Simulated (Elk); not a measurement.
## Does SrFeO3 carry moments in Elk?

Aim: find out whether SrFeO3 carries moments when they start parallel, and what they gain.

Program: Elk 11.2.3 (patched build). Level of theory: PBE; all-electron APW+lo, Dirac cores, scalar-relativistic bands. Results are calculated unless marked as measured.

**What experiment says.**

“Neutron diffraction study of spin and charge ordering in SrFeO(3-delta)” (2012, arxiv:1207.0921) reports for SrFeO3, cubic perovskite, by single-crystal neutron diffraction (floating-zone crystal annealed at 5 kbar oxygen, 2 K): moment (ordered Fe4+ moment in helical phase I) 2.96 ± 0.012 μB.

### Step 1. Set-up

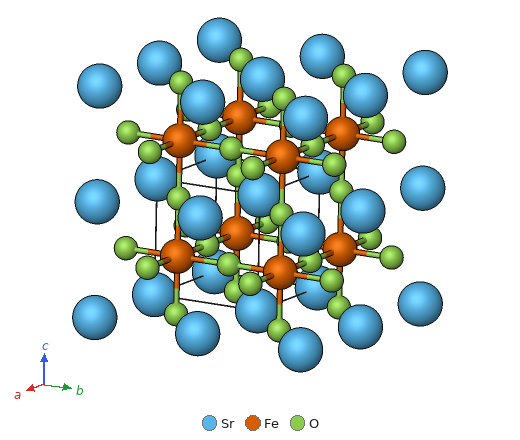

The cell as given, from a free direction (strontium blue, iron orange, oxygen green). 2×2×2 cells are drawn. Some periodic images of atoms are drawn too.

The cell comes from a database of computed structures and need not be the stable phase.

### Step 2. Order 1, typed as ferro +

Parallel moments need no larger cell; this start tests for a ferromagnetic state only.

The last three numbers of an atom's line are a seed field in its sphere. It points against the wanted moment and shrinks by the factor reducebf each loop.

The input, elk.in:

```
tasks
  0

xctype
  20

reducebf
  0.6

epsengy
  1e-05

maxscl
  100

rgkmax
  7.0

nempty
  12

swidth
  0.003

lmaxi
  3

spinpol
  .true.

sppath
  './'

avec
  7.23540945153 0.00000000000 0.00000000000
  0.00000000000 7.23540945153 0.00000000000
  0.00000000000 0.00000000000 7.23540945153

atoms
  3
  'Sr.in'
  1
  0.0000000000 0.0000000000 0.0000000000   0.000000 0.000000 0.000000
  'Fe.in'
  1
  0.5000000000 0.5000000000 0.5000000000   0.000000 0.000000 -0.600000
  'O.in'
  3
  0.0000000000 0.5000000000 0.5000000000   0.000000 0.000000 0.000000
  0.5000000000 0.0000000000 0.5000000000   0.000000 0.000000 0.000000
  0.5000000000 0.5000000000 0.0000000000   0.000000 0.000000 0.000000

ngridk
  6 6 6
```

Launch:

```
$ OMP_NUM_THREADS=2 elk
```

Numbers of over 12 decimals in the logs are rounded to 6 here.

Log:

```text
┌─────────────────────────┐
│ Elk code version 11.2.3 │
└─────────────────────────┘

All units are atomic (Hartree, Bohr, etc.)

┌─────────────────────────────────────────────────┐
│ Ground-state run starting from atomic densities │
└─────────────────────────────────────────────────┘

Lattice vectors :
   7.235409452       0.000000000       0.000000000
   0.000000000       7.235409452       0.000000000
   0.000000000       0.000000000       7.235409452

Reciprocal lattice vectors :
  0.8683938828       0.000000000       0.000000000
   0.000000000      0.8683938828       0.000000000
   0.000000000       0.000000000      0.8683938828

Unit cell volume      :    378.7820050
Brillouin zone volume :   0.6548627183

Muffin-tin inner radius fraction :   0.1000000000E-01

Nuclei treated as point charges

Species : 1 (Sr)
 parameters loaded from : Sr.in
 name : strontium
 nuclear charge    :   -38.00000000
 electronic charge :    38.00000000
 atomic mass :    159721.4892
 muffin-tin radius :    2.600000000
 number of radial points in muffin-tin :   1193
 inner part over the whole radius :   0.9909106339E-02
 number on inner part of muffin-tin    :    847
 approximate nuclear radius :   0.8067967193E-04
 number of mesh points to nuclear radius :    415
 atomic positions (lattice), magnetic fields (Cartesian) :
  1 :   0.00000000  0.00000000  0.00000000    0.00000000  0.00000000  0.00000000

Species : 2 (Fe)
 parameters loaded from : Fe.in
 name : iron
 nuclear charge    :   -26.00000000
 electronic charge :    26.00000000
 atomic mass :    101799.2075
 muffin-tin radius :    2.038688415
 number of radial points in muffin-tin :    993
 inner part over the whole radius :   0.9910363824E-02
 number on inner part of muffin-tin    :    697
 approximate nuclear radius :   0.7160107270E-04
 number of mesh points to nuclear radius :    335
 atomic positions (lattice), magnetic fields (Cartesian) :
  1 :   0.50000000  0.50000000  0.50000000    0.00000000  0.00000000 -0.60000000

Species : 3 (O)
 parameters loaded from : O.in
 name : oxygen
 nuclear charge    :   -8.000000000
 electronic charge :    8.000000000
 atomic mass :    29165.12205
 muffin-tin radius :    1.529016311
 number of radial points in muffin-tin :    593
 inner part over the whole radius :   0.9975473927E-02
 number on inner part of muffin-tin    :    406
 approximate nuclear radius :   0.5115538663E-04
 number of mesh points to nuclear radius :    175
 atomic positions (lattice), magnetic fields (Cartesian) :
  1 :   0.00000000  0.50000000  0.50000000    0.00000000  0.00000000  0.00000000
  2 :   0.50000000  0.00000000  0.50000000    0.00000000  0.00000000  0.00000000
  3 :   0.50000000  0.50000000  0.00000000    0.00000000  0.00000000  0.00000000

Total number of atoms per unit cell :    5
Total muffin-tin volume :    154.0357206
 ratio of muffin-tin to unit cell volume :   0.4066606083

Spin treatment :
 spin-polarised
 global magnetic field (Cartesian) :    0.000000000       0.000000000       0.000000000
 collinear magnetisation in z-direction

Number of Bravais lattice symmetries :   48
Number of crystal symmetries         :   48
Crystal has inversion symmetry
Real symmetric eigensolver will be used

k-point grid :      6     6     6
k-point offset :    0.000000000       0.000000000       0.000000000
k-point set is reduced with full crystal symmetry group
Total number of k-points :       20

Muffin-tin radius times maximum |G+k| :    7.000000000
 using average radius
Maximum |G+k| for APW functions       :    3.793734710
Maximum (1/2)|G+k|²                   :    7.196211524
Maximum |G| for potential and density :    12.00000000
Constant for pseudocharge density :    8
 order of it for each species :   15  15  15
 order of it for pair densities of each species (exact exchange by exxq0 0: 15) :   15  12   5
Radial integration step length :    1

G-vector grid sizes :     28    28    28
Number of G-vectors :    11067

Maximum angular momentum used for
 APW functions            :    8
 outer part of muffin-tin :    6
 inner part of muffin-tin :    3

Total nuclear charge    :   -88.00000000
Total core charge       :    44.00000000
Total valence charge    :    44.00000000
Total excess charge     :    0.000000000
Total electronic charge :    88.00000000

Effective Wigner radius, rₛ :    1.009111957

Number of empty states         :     60
Total number of valence states :    166
Total number of core states    :     44

Third-order local-orbitals added for an l without core states : T
Total number of local-orbitals :     55

Exchange-correlation functional :     20     0     0
 Perdew-Burke-Ernzerhof, Phys. Rev. Lett. 77, 3865 (1996)
 gradient requirement :    1
 generalised gradient approximation (GGA)

Smearing type :    3
 Fermi-Dirac
Smearing width :   0.3000000000E-02
Effective electronic temperature (K) :    947.3250744

Mixing type :    3
 Broyden mixing, J. Phys. A: Math. Gen. 17, L317 (1984)

Kohn-Sham potential initialised from atomic data

┌──────────────────────────────┐
│ Self-consistent loop started │
└──────────────────────────────┘

┌─────────────────┐
│ Loop number : 1 │
└─────────────────┘

Energies :
 Fermi                       :     0.172789
 sum of occupied eigenvalues :     -2727.6993009289
 electron kinetic            :      4785.9716462582
 core electron kinetic       :      4553.6182051186
 Coulomb                     :     -9278.2985810320
 Coulomb potential           :     -7274.7581754247
 nuclear-nuclear             :     -659.97597515106
 electron-nuclear            :     -9977.5458914934
 Hartree                     :      1359.2232856124
 Madelung                    :     -5640.9194933197
 xc potential                :     -238.73517504525
 xc effective B-field        :    -0.240853
 external B-field            :      0.000000
 exchange                    :     -182.89756455310
 correlation                 :     -3.907298
 electron entropic           :    -0.12658925274283E-02
 total energy                :     -4679.1330636601
 (external B-field energy excluded from total)

Density of states at Fermi energy :    44.11541928
 (states/Hartree/unit cell)

Estimated indirect band gap :   0.7445146014E-02
 from k-point 4 to k-point 14
Estimated direct band gap   :   0.1097829255E-01
 at k-point 3

Charges :
 core                        :    44.00000000
 valence                     :    44.00000000
 interstitial                :    6.903677144
 muffin-tins (core leakage)
  species : 1 (Sr)
   atom 1                    :    35.92256467     (  0.2927481798E-04)
  species : 2 (Fe)
   atom 1                    :    22.94113898     ( -0.2164175203E-06)
  species : 3 (O)
[...]
species : 2 (Fe)
   atom 1                    :    3.268098842
  species : 3 (O)
   atom 1                    :   0.5812035760E-01
   atom 2                    :   0.5812035760E-01
   atom 3                    :   0.5812035760E-01
 total in muffin-tins        :    3.449201793
 total moment                :    3.666320179

┌─────────────────┐
│ Loop number : 2 │
└─────────────────┘

Energies :
 Fermi                       :     0.169560
 sum of occupied eigenvalues :     -2727.7220004628
 electron kinetic            :      4784.1797211923
 core electron kinetic       :      4552.4609602243
 Coulomb                     :     -9278.5365546781
 Coulomb potential           :     -7274.5141232097
 nuclear-nuclear             :     -659.97597515106
 electron-nuclear            :     -9978.2642606218
 Hartree                     :      1359.7036810948
 Madelung                    :     -5641.2794930733
 xc potential                :     -237.21712217205
 xc effective B-field        :    -0.240696
 external B-field            :      0.000000
 exchange                    :     -182.90166706548
 correlation                 :     -3.908087
 electron entropic           :    -0.12595398016378E-02
 total energy                :     -4681.1678471021
 (external B-field energy excluded from total)

Density of states at Fermi energy :    43.93099400
 (states/Hartree/unit cell)

Estimated indirect band gap :   0.7670204194E-02
 from k-point 4 to k-point 14
Estimated direct band gap   :   0.1109576139E-01
 at k-point 3

Charges :
 core                        :    44.00000000
 valence                     :    44.00000000
 interstitial                :    6.913891107
 muffin-tins (core leakage)
  species : 1 (Sr)
   atom 1                    :    35.92548223     (  0.2925692281E-04)
  species : 2 (Fe)
   atom 1                    :    22.97826174     ( -0.2164178508E-06)
  species : 3 (O)
   atom 1                    :    7.394121642     ( -0.9052964600E-08)
   atom 2                    :    7.394121642     ( -0.9052964600E-08)
   atom 3                    :    7.394121642     ( -0.9052964600E-08)
 total in muffin-tins        :    81.08610889
 total calculated charge     :    87.99951800
 total charge                :    88.00000000
 error                       :   0.4820030717E-03

Moments :
 interstitial                :   0.2136849650
 muffin-tins
  species : 1 (Sr)
   atom 1                    :   0.6920976019E-02
  species : 2 (Fe)
   atom 1                    :    3.267782260
  species : 3 (O)
   atom 1                    :   0.5947413242E-01
   atom 2                    :   0.5947413242E-01
   atom 3                    :   0.5947413242E-01
 total in muffin-tins        :    3.453125633
 total moment                :    3.666810598

RMS change in Kohn-Sham potential (target) :    2.912890786     (  0.1000000000E-05)
Absolute change in total energy (target)   :    2.034783442     (  0.1000000000E-04)

[... loops 3 to 19 left out ...]

┌──────────────────┐
│ Loop number : 20 │
└──────────────────┘

Energies :
 Fermi                       :     0.265297
 sum of occupied eigenvalues :     -2717.4112923518
 electron kinetic            :      4790.8108926596
 core electron kinetic       :      4552.9941847401
 Coulomb                     :     -9282.4997079990
 Coulomb potential           :     -7265.4612823443
 nuclear-nuclear             :     -659.97597515106
 electron-nuclear            :     -9995.0824577474
 Hartree                     :      1372.5587248994
 Madelung                    :     -5649.7690668269
 xc potential                :     -242.58844505194
 xc effective B-field        :    -0.172458
 external B-field            :      0.000000
 exchange                    :     -182.92475490965
 correlation                 :     -3.934631
 electron entropic           :    -0.16301798325220E-02
 total energy                :     -4678.5498314147
 (external B-field energy excluded from total)

Density of states at Fermi energy :    58.67692805
 (states/Hartree/unit cell)

Estimated indirect band gap :   0.4803329642E-03
 from k-point 2 to k-point 5
Estimated direct band gap   :   0.1192228944E-02
 at k-point 5

Charges :
 core                        :    44.00000000
 valence                     :    44.00000000
 interstitial                :    7.159150998
 muffin-tins (core leakage)
  species : 1 (Sr)
   atom 1                    :    36.02683679     (  0.2838803984E-04)
  species : 2 (Fe)
   atom 1                    :    24.06109838     ( -0.2164209807E-06)
  species : 3 (O)
   atom 1                    :    6.917637943     ( -0.3047931241E-08)
   atom 2                    :    6.917637943     ( -0.3047931241E-08)
   atom 3                    :    6.917637943     ( -0.3047931241E-08)
 total in muffin-tins        :    80.84084900
 total calculated charge     :    87.99966063
 total charge                :    88.00000000
 error                       :   0.3393692361E-03

Moments :
 interstitial                :   0.1626702384
 muffin-tins
  species : 1 (Sr)
   atom 1                    :   0.1274802045E-01
  species : 2 (Fe)
   atom 1                    :    2.768171115
  species : 3 (O)
   atom 1                    :   0.1406982911
   atom 2                    :   0.1406982911
   atom 3                    :   0.1406982911
 total in muffin-tins        :    3.203014009
 total moment                :    3.365684247

RMS change in Kohn-Sham potential (target) :   0.7014136099E-06 (  0.1000000000E-05)
Absolute change in total energy (target)   :   0.7756404557E-05 (  0.1000000000E-04)

Convergence targets achieved

┌──────────────────┐
│ Loop number : 21 │
└──────────────────┘

Energies :
 Fermi                       :     0.265297
 sum of occupied eigenvalues :     -2717.4112846722
 electron kinetic            :      4790.8108927626
 core electron kinetic       :      4552.9941860033
 Coulomb                     :     -9282.4997099270
 Coulomb potential           :     -7265.4612747353
 nuclear-nuclear             :     -659.97597515106
 electron-nuclear            :     -9995.0824697480
 Hartree                     :      1372.5587349721
 Madelung                    :     -5649.7690725593
 xc potential                :     -242.58845108584
 xc effective B-field        :    -0.172453
 external B-field            :      0.000000
 exchange                    :     -182.92475219391
 correlation                 :     -3.934631
 electron entropic           :    -0.16302254375756E-02
 total energy                :     -4678.5498308037
 (external B-field energy excluded from total)

Density of states at Fermi energy :    58.67932891
 (states/Hartree/unit cell)

Estimated indirect band gap :   0.4802868334E-03
 from k-point 2 to k-point 5
Estimated direct band gap   :   0.1190571932E-02
 at k-point 5

Charges :
 core                        :    44.00000000
 valence                     :    44.00000000
 interstitial                :    7.159150258
 muffin-tins (core leakage)
  species : 1 (Sr)
   atom 1                    :    36.02683672     (  0.2838804208E-04)
  species : 2 (Fe)
   atom 1                    :    24.06110104     ( -0.2164206485E-06)
  species : 3 (O)
   atom 1                    :    6.917637327     ( -0.3047634145E-08)
   atom 2                    :    6.917637327     ( -0.3047634145E-08)
   atom 3                    :    6.917637327     ( -0.3047634145E-08)
 total in muffin-tins        :    80.84084974
 total calculated charge     :    87.99966063
 total charge                :    88.00000000
 error                       :   0.3393691323E-03

Moments :
 interstitial                :   0.1626682062
 muffin-tins
  species : 1 (Sr)
   atom 1                    :   0.1274783634E-01
  species : 2 (Fe)
   atom 1                    :    2.768129471
  species : 3 (O)
   atom 1                    :   0.1406976577
   atom 2                    :   0.1406976577
   atom 3                    :   0.1406976577
 total in muffin-tins        :    3.202970280
 total moment                :    3.365638487

┌──────────────────────────────┐
│ Self-consistent loop stopped │
└──────────────────────────────┘

Wrote STATE.OUT
```

Elapsed: 3.4 min, on 2 threads of Arm Neoverse V1, shared host; peak memory 0.25 GiB.

Spin moment in the muffin-tin sphere by atom:

```tsv
atom	spin moment in the muffin-tin sphere (μB)
Sr1	0.01
Fe2	2.77
O3	0.14
O4	0.14
O5	0.14
```

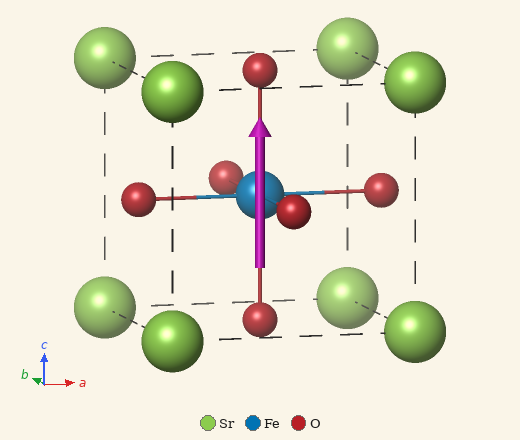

Spin moment in the muffin-tin sphere as arrows, the longest 2.77 μB. Up and down stand for the sign. Arrows give size and sign along the axis of quantisation, drawn up and down the page. Some periodic images of atoms are drawn too.

Numbers from this step:

- density of states at the Fermi level: 2.156 states/eV/cell
- moment between the spheres: 0.1627 μB
- magnetization: 3.366 μB
- final state: ferromagnetic

After 21 cycles the largest moment stands at 2.77 μB.

(Part 1 of 2 ends here.)

[Logs and program files are shortened in this print: banners, set-up blocks, solver, clock and traceback lines can be left out without a mark of their own.]

[Logs are printed without paths, hosts, clocks, repeated set-up lines and the standing remarks that a program may print on its own settings, such as how far it seeks lower states.]

[Hosts, paths, dates, database ids (printed as entryN), source tags and the programs' standing remarks are cut or masked in the printed files.]

[Where a cell is said to come from a database of computed structures, the database is the Materials Project.]
